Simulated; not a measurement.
# AlAs: the dielectric function

AlAs, cubic, space group F4̄3m (No. 216); a = 5.661 Å. The program computed the response with PBE, from independent transitions between the bands, on a mesh of 12 × 12 × 12 k-points, with Gaussian lines of 0.33 eV full width.

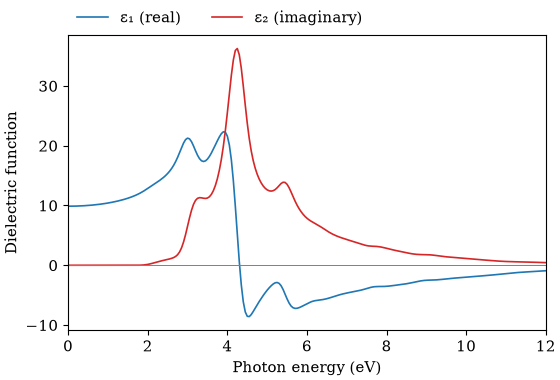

With the ions held still, the dielectric constant at zero frequency is 9.88; its root, 3.14, is the refractive index between the lattice vibrations and the gap. ε₂ is largest at 4.2 eV, where it reaches 36.3. ε₁ turns negative at 4.3 eV. The smallest vertical gap on the mesh is 2.05 eV.

Small bumps, above all near the onset, can be left over from the k-mesh. The attraction between electron and hole is left out; it would move strength to lower energies. Local fields are left out too. The smallest gap of all, 1.55 eV on the mesh, is indirect; the weak absorption that sets in there needs phonons and is missing here. PBE as a rule gives too small gaps, so direct absorption probably starts at a higher energy in the real crystal.

Measured cost: 6 s on 4 threads of Intel Xeon Platinum 8375C at 2.90GHz (Ice Lake), shared host (SCF and optical response, PBE, AlAs, 2 atoms, k-mesh 7×7×7, cutoff 420 eV, dense mesh 12×12×12).
